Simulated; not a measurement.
# O_i (void) in MgF2 (P4_2/mnm): charge-transition levels and formation energies

Wanted: the transition levels of a interstitial in MgF2 (P4_2/mnm), from a cell of 72 host atoms with 1 O put in.

Program: an electronic-structure code. Level of theory: place-levels on PBEsol runs: charge-transition levels and formation energies with image-charge correction and potential alignment at the atomic sites; PAW set soft_1. Results are calculated unless marked as measured.

**1. The structure**

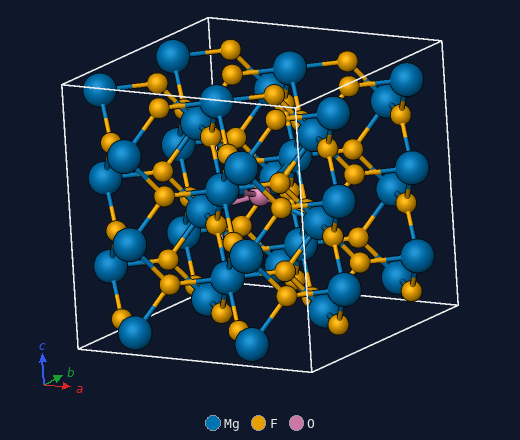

Start, viewed slightly off an axis; magnesium blue, fluorine orange, oxygen pink. Some periodic images of atoms are drawn too.

The cell holds 73 atoms: 24 Mg, 48 F and 1 O. Cell: a = 9.279 Å, b = 9.279 Å, c = 9.191 Å, α = 90.0°, β = 90.0°, γ = 90.0°. It derives from MgF2 (space group P4_2/mnm). Nearest the centre at fractional (0.000, 0.250, 0.250): O73 at 0.00 Å, F6 at 1.84 Å, F45 at 1.84 Å, F40 at 1.84 Å, F11 at 1.84 Å, Mg26 at 2.44 Å, Mg8 at 2.44 Å, Mg37 at 2.44 Å.

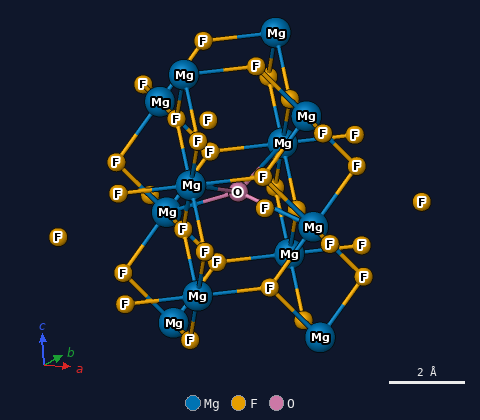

The atoms within 5 Å of the centre. Bonds to atoms that aren't drawn are left out.

Coordinates:

```xyz
73
Lattice="9.2787 0.0000 0.0000 0.0000 9.2787 0.0000 0.0000 0.0000 9.1909" Properties=species:S:1:pos:R:3 pbc="T T T"
Mg    2.3197    2.3197    1.5318
Mg    0.0000    0.0000    0.0000
F     3.2315    3.2315    0.0000
F     3.7276    0.9118    1.5318
F     1.4079    1.4079    0.0000
F     0.9118    3.7276    1.5318
Mg    2.3197    2.3197    4.5955
Mg    0.0000    0.0000    3.0636
F     3.2315    3.2315    3.0636
F     3.7276    0.9118    4.5955
F     1.4079    1.4079    3.0636
F     0.9118    3.7276    4.5955
Mg    2.3197    2.3197    7.6591
Mg    0.0000    0.0000    6.1273
F     3.2315    3.2315    6.1273
F     3.7276    0.9118    7.6591
F     1.4079    1.4079    6.1273
F     0.9118    3.7276    7.6591
Mg    2.3197    6.9591    1.5318
Mg    0.0000    4.6394    0.0000
F     3.2315    7.8709    0.0000
F     3.7276    5.5512    1.5318
F     1.4079    6.0472    0.0000
F     0.9118    8.3669    1.5318
Mg    2.3197    6.9591    4.5955
Mg    0.0000    4.6394    3.0636
F     3.2315    7.8709    3.0636
F     3.7276    5.5512    4.5955
F     1.4079    6.0472    3.0636
F     0.9118    8.3669    4.5955
Mg    2.3197    6.9591    7.6591
Mg    0.0000    4.6394    6.1273
F     3.2315    7.8709    6.1273
F     3.7276    5.5512    7.6591
F     1.4079    6.0472    6.1273
F     0.9118    8.3669    7.6591
Mg    6.9591    2.3197    1.5318
Mg    4.6394    0.0000    0.0000
F     7.8709    3.2315    0.0000
F     8.3669    0.9118    1.5318
F     6.0472    1.4079    0.0000
F     5.5512    3.7276    1.5318
Mg    6.9591    2.3197    4.5955
Mg    4.6394    0.0000    3.0636
F     7.8709    3.2315    3.0636
F     8.3669    0.9118    4.5955
F     6.0472    1.4079    3.0636
F     5.5512    3.7276    4.5955
Mg    6.9591    2.3197    7.6591
Mg    4.6394    0.0000    6.1273
F     7.8709    3.2315    6.1273
F     8.3669    0.9118    7.6591
F     6.0472    1.4079    6.1273
F     5.5512    3.7276    7.6591
Mg    6.9591    6.9591    1.5318
Mg    4.6394    4.6394    0.0000
F     7.8709    7.8709    0.0000
F     8.3669    5.5512    1.5318
F     6.0472    6.0472    0.0000
F     5.5512    8.3669    1.5318
Mg    6.9591    6.9591    4.5955
Mg    4.6394    4.6394    3.0636
F     7.8709    7.8709    3.0636
F     8.3669    5.5512    4.5955
F     6.0472    6.0472    3.0636
F     5.5512    8.3669    4.5955
Mg    6.9591    6.9591    7.6591
Mg    4.6394    4.6394    6.1273
F     7.8709    7.8709    6.1273
F     8.3669    5.5512    7.6591
F     6.0472    6.0472    6.1273
F     5.5512    8.3669    7.6591
O     0.0000    2.3197    2.2977
```

Known beforehand: the electronic dielectric constant, (2.03, 2.03, 2.06), and the static one, (5.73, 5.73, 4.84), from a response run on this crystal (DFPT, PBEsol) at that run's own cell.

The cell's shortest repeat is 9.2 Å.

**2. The runs of each charge state**

Levels follow from differences of total energies between charge states, each relaxed by itself.

Random displacements of about 0.05 Å break the site symmetry at the start, so that the relaxation can reach a distorted minimum if there is one. Forces are taken at one point at (¼, ¼, ¼). The cell holds 2 electrons more than the neutral one, with a uniform background that keeps it neutral on the whole.

The sampling was tested on the host first: at the k-points planned (1x1x1 shifted 0.25 0.25 0.25) its energy lies 0.000 eV an atom from the dense-mesh value, under the bound of 0.02 eV set for this test; that bounds the host's error, not the defect's.

One state's input; the others differ in charge, spin, start and seed, and in occupations where the table says so.

Input file qm2.relax/input.yaml:

```yaml
crystal:
  lattice:
    - [4.63936861, 0.0, 0.0]
    - [0.0, 4.63936861, 0.0]
    - [0.0, 0.0, 3.06364118]
  atoms:
    - { symbol: Mg, position: [0.5, 0.5, 0.5] }
    - { symbol: Mg, position: [0.0, 0.0, 0.0] }
    - { symbol: F, position: [0.69653738, 0.69653738, 0.0] }
    - { symbol: F, position: [0.80346262, 0.19653738, 0.5] }
    - { symbol: F, position: [0.30346262, 0.30346262, 0.0] }
    - { symbol: F, position: [0.19653738, 0.80346262, 0.5] }
  supercell: [2, 2, 3]
  defects: [{ interstitial: { symbol: O, position: [0.0, 0.25, 0.25] } }]
total_charge: -2
basis:
  ecutwfc: 420
  xc_grid: 2
hamiltonian:
  xc: pbesol
  pseudopotentials: { kind: paw, paw: { folder: soft_1 }, xc_functional: pbe }
kpoints:
  mp_grid: { grid: [1, 1, 1], shift: [0.25, 0.25, 0.25] }
scf:
  occupations: { method: fixed }
  max_iter: 60
output:
  forces: true
  charged_corrections: { epsilon: [2.03, 2.03, 2.06], static_epsilon: [5.73, 5.73, 4.84] }
relax:
  f_tol: 0.02
  max_steps: 80
  random_displacement: { amplitude: 0.05, seed: 5282 }
checkpoint:
  write: "../qm2.relax.run"
  compress: false
  write_wavefunctions: true
  write_every: 100000
```

Command:

```sh
dft run input.yaml --threads 4 --pin off --max-ram 7536MiB --backend cpu --events-out ev --progress --plain --runs-dir out
```

Defect states can disperse in a cell of this size, so the energy is taken again at a 2×2×2 shifted mesh, on the relaxed structure.

The run of this state that the levels use, under PBEsol:

Input file qm2.point/input.yaml:

```yaml
crystal:
  checkpoint: "../qm2.relax.run"
  host: checkpoint
total_charge: -2
basis:
  ecutwfc: 420
  xc_grid: 2
hamiltonian:
  xc: pbesol
  pseudopotentials: { kind: paw, paw: { folder: soft_1 }, xc_functional: pbe }
kpoints:
  mp_grid: { grid: [2, 2, 2], shift: [0.5, 0.5, 0.5] }
scf:
  occupations: { method: fermi_dirac, width: 0.01 }
  max_iter: 60
output:
  forces: true
  eigenvalues: true
  charged_corrections:
    epsilon: [2.03, 2.03, 2.06]
    static_epsilon: [5.73, 5.73, 4.84]
    defect_position: [0.0, 0.25, 0.25]
  eigenstates: { localisation: true }
  populations: true
checkpoint:
  read: "../qm2.relax.run"
  write: "../qm2.point.run"
  compress: false
  write_wavefunctions: false
  write_every: 100000
```

Relaxations under PBEsol at one point at (¼, ¼, ¼); times on 4 threads of Arm Neoverse V1, shared host:

```tsv
charge	moment (μB)	occupations	outcome	steps	largest displacement against the far atoms (Å)	time
−2	0	fixed	converged	8	0.64	2.3 min
−1	1	fixed	converged	13	1.51	6.2 min
0	0	fixed	not converged	1	-	88 s
0	0	fermi-dirac	converged	18	1.70	4.6 min
0	2	fixed	converged	19	0.45	8.1 min
```

Single points under PBEsol at a 2×2×2 shifted mesh; times on 4 threads of Arm Neoverse V1, shared host:

```tsv
charge	moment (μB)	occupations	outcome	time
−2	0	fermi-dirac	converged	72 s
−1	1	fermi-dirac	converged	2.8 min
0	0	fermi-dirac	converged	81 s
0	2	fermi-dirac	converged	3.1 min
```

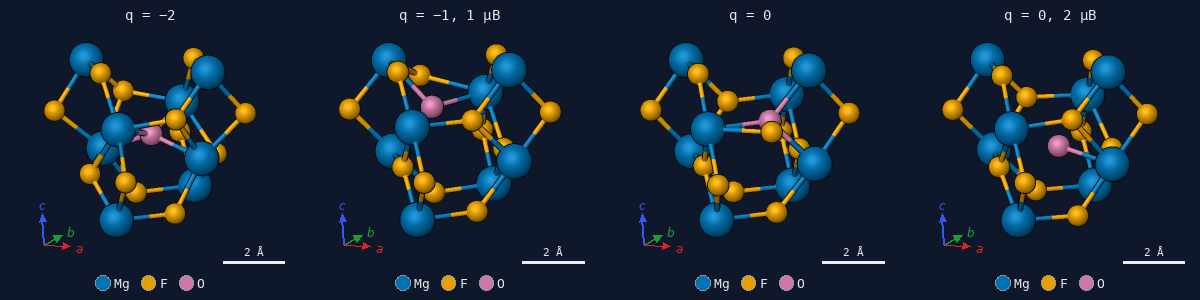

The structures near the centre after relaxation with PBEsol, by charge.

Distances (Å) from O73 to the nearest atoms after relaxation with PBEsol:

```tsv
charge	moment (μB)	1.	2.	3.	4.	5.	6.
−2	0	Mg 2.05	Mg 2.05	Mg 2.05	Mg 2.05	F 2.48	F 2.48
−1	1	Mg 1.99	Mg 1.99	F 2.03	Mg 2.06	F 2.57	F 2.65
0	0	F 1.47	Mg 2.09	Mg 2.09	Mg 2.11	F 2.62	F 2.73
0	2	F 2.07	Mg 2.11	F 2.12	F 2.13	F 2.50	F 2.55
```

**3. Placing the levels, PBEsol**

A charged cell interacts with its images and the background, and its potential has another zero than the host's. place-levels removes the first by a point-charge model, screened by the static dielectric constant since the ions have relaxed around the charge, and the second by comparing potentials at atoms far from the defect.

The host is a run of the defect-free crystal in the same cutoffs, grids and k-points, so that basis and sampling errors cancel in part in the differences. Its band edges come from a run of the primitive cell that searches the zone for them. The host is run in a cell of 18 atoms on a matching mesh. Chemical potentials are energies per atom of O (O2 molecule), run with the same functional and cutoff.

Input file levels.point.yaml:

```yaml
host:
  run: host.point.run
  levels_from: { run: edges.point.run }
states: [qm2.point.run, qm1_M1.point.run, q0.point.run, q0_M2.point.run]
geometry_from:
  qm2.point.run: qm2.relax.run
  qm1_M1.point.run: qm1_M1.relax.run
  q0.point.run: q0.relax_smeared.run
  q0_M2.point.run: q0_M2.relax.run
  host.point.run: host.relax.run
chemical_potentials:
  O:
    energy: -558.291301
    dataset: <sha256 of the dataset>
epsilon: [2.03, 2.03, 2.06]
static_epsilon: [5.73, 5.73, 4.84]
vertical:
  - { from: qm1_M1.point.run, to: qm1_M1.point_neutral.run }
```

Command:

```sh
dft place-levels levels.point.yaml -- --threads 4 --pin off --max-ram 7536MiB
```

Numbers of over 12 decimals in the logs are rounded to 6 here.

Log:

```text
[... repeated set-up lines and file paths are left out, and long positions are rounded to six places ...]
(0/-1) 3.351 eV above the valence edge, 3.537 eV under the conduction edge
(-1/-2) 4.637 eV above the valence edge, 2.250 eV under the conduction edge
formation energy of charge 0: +3.325 eV with the Fermi level at the valence edge
formation energy of charge -1: +6.675 eV with the Fermi level at the valence edge
formation energy of charge -2: +11.312 eV with the Fermi level at the valence edge
vertical -1 to 0: no energy, since no alignment is typed
  the change from vertical[0].from (qm1_M1.point.run) to vertical[0].to (qm1_M1.point_neutral.run): by its spins about the atoms it stands at 0.855 0.341 0.333, with an rms radius of about 1.7 Å (1.0 1.1 0.8 Å across the planes of the cell's vectors); [...]
  edges by pbesol of host.levels_from (edges.point.run), its mesh sampled to repeats of 27.57 Å (the valence edge +0.099 eV and the conduction edge -0.585 eV from those of the host's own run), gap 6.887 eV; the host is sampled to repeats of 26.12 Å
  the defect's cells are sampled to repeats of 26.12 Å, like sampling
  charge 0: +0.000 eV for its dipole among its images, +0.000 omitted
  charge -1: -84980.1828 eV with its correction of +0.196 eV, at epsilon [5.73, 5.73, 4.84], aligned at sites: +0.2113 eV, mean over 36 atomic sites at or beyond 4.60 Å from the defect at [0.0000, 0.2500, 0.2500], with +0.000000 for the charge's moments and [...]
  charge -2: -84973.3408 eV with its correction of +1.155 eV, at epsilon [5.73, 5.73, 4.84], aligned at sites: +0.2363 eV, mean over 36 atomic sites at or beyond 4.60 Å from the defect at [0.0000, 0.2500, 0.2500], with +0.000000 for the charge's moments and [...]
  charge 0: states[3] (q0_M2.point.run) stands 0.946 eV higher, with a moment of 2.00 μB against 0.00
  of states[2] (q0.point.run): its displacements don't fall off away from the defect: farther atoms stand 0.02 Å off the host's places. [...]
  of states[1] (qm1_M1.point.run): the far atoms show a dipole or second moment of the defect's charge, for which the correction takes or leaves out 0.054 eV: further moments aren't read, and the relaxed atoms' own pattern can pass for one, so compare a [...]
  of states[0] (qm2.point.run): how wide its charge is, is not read beside other atoms or cores, and a band state would take no correction. [...]
  of states[3] (q0_M2.point.run): its displacements don't fall off away from the defect: farther atoms stand 0.024 Å off the host's places. [...]
  of vertical[0].from (qm1_M1.point.run): stability_check_not_made
```

The job ended after 0.44 s (4 threads of Arm Neoverse V1, shared host).

Levels between the charges placed, in eV above the valence top:

```tsv
	gap (eV)	(0/−1)	(−1/−2)
PBEsol	6.89	3.35	4.64
```

Corrections by state:

```tsv
charge	moment (μB)	image terms and alignment (eV)	band filling (eV)	ε used	over the lowest of its charge, as the program ranks them, band filling apart (eV)
0	0.0	0.000	-	-	0.000
−1	1.0	0.196	-	principal values (4.84, 5.73, 5.73)	0.000
−2	0.0	1.155	-	principal values (4.84, 5.73, 5.73)	0.000
0	2.0	0.000	-	-	0.946
```

The charged structures listed were also run neutral, and place-levels reads from each pair, by the potential or the spins, how wide the charge is by which they differ; that can be the carrier of either run.

```tsv
charge	rms radius (Å)	spread where it is widest against the cell (Å)	wide from (Å)	reading
−1	1.7	1.06	1.61	narrow
```

The neutral runs of these pairs need not share the spin of the lowest neutral state, and very wide values only mean spread over the cell.

From the program's caveats on the states, each cut to its opening words:

- charge 0: its displacements don't fall off away from the defect: farther atoms stand 0.02 Å off the host's places
- charge −1 (1 μB): the far atoms show a dipole or second moment of the defect's charge, for which the correction takes or leaves out 0.054 eV: further moments aren't read, and [...]
- charge −1 (1 μB), 0 (2 μB): flagged: stability check not made
- charge −2: how wide its charge is, is not read beside other atoms or cores, and a band state would take no correction
- charge −2: its alignment with the host at atomic sites is doubtful: the mean over the far sites moves by -0.1077 eV from their farther parts to their nearer, more than [...]
- charge −2: its displacements don't fall off away from the defect: farther atoms stand 0.082 Å off the host's places
- charge 0 (2 μB): its displacements don't fall off away from the defect: farther atoms stand 0.024 Å off the host's places

Chemical potentials of the elements' reference phases, run alike. Formation energies (elemental references), with the Fermi level at the valence top and at the conduction bottom (gap 6.89 eV):

```tsv
charge	at valence top (eV)	at conduction bottom (eV)	correction included (eV)
0	3.32	3.32	0.00
−1	6.68	-0.21	0.20
−2	11.31	-2.46	1.16
```

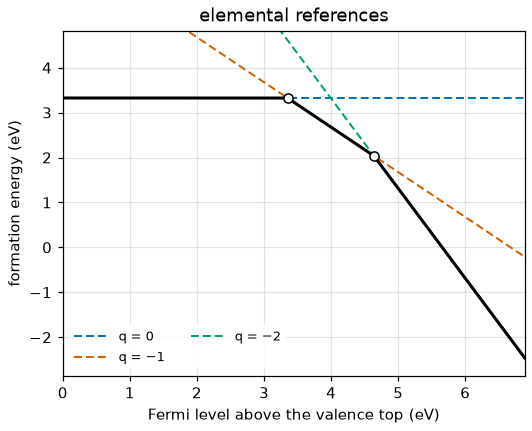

Formation energy against Fermi level; the thick line follows the lowest charge state and circles mark the transition levels.

**4. Summary of results**

```json
{
  "gap of the host": "6.89 eV (PBEsol)",
  "level (0/minus 1)": "3.35 eV above the valence top",
  "level (minus 1/minus 2)": "4.64 eV above the valence top",
  "lowest of the charges placed, just above the valence top (0.02 eV)": "0",
  "lowest of the charges placed, just below the conduction bottom (0.02 eV)": "−2",
  "lowest formation energy at mid-gap of the charges run, elemental references": "3.23 eV"
}
```

**Reading.** Of the charges placed (−2, −1 and 0), the lowest changes at 3.35 eV (0/−1) and 4.64 eV (−1/−2) above the valence top, in a gap of 6.89 eV. Charges above 0 and below −2 were not placed, so these runs say nothing of levels that involve them. States placed: 0 at 0 μB and 2 μB; −1 at 1 μB; −2 at 0 μB. Other spin states or structures, where not listed, weren't placed. At charge −1 and 0 the atom put in ends up to 1.7 Å from its starting place, so the name tells the start alone and the levels can join different sites. O is taken at its element; compounds, which aren't counted here, bound the chemical potentials and would shift these formation energies. The program doubts the alignment of potentials for at least one state, a sign that the cell is small. Limits: PBEsol makes the gap too small and tends to spread out bound carriers; where a gas molecule sets a chemical potential or the host's formation energy, its binding is uncorrected.

[Logs are printed without paths, hosts, clocks, repeated set-up lines and the standing remarks that a program may print on its own settings, such as how far it seeks lower states.]

[Hosts, paths, dates, database ids (printed as entryN), source tags and the programs' standing remarks are cut or masked in the printed files.]

[Where a table of states has a column of steps, it counts the stored structures, which are thinned; the runs took as many ionic steps or more.]

[A defect's name tells the site on which it was built; relaxed atoms can leave that site.]

[For some hosts the program warned that the k-mesh of the response run may be too coarse for force constants and the static dielectric constant; such warnings are not shown here.]
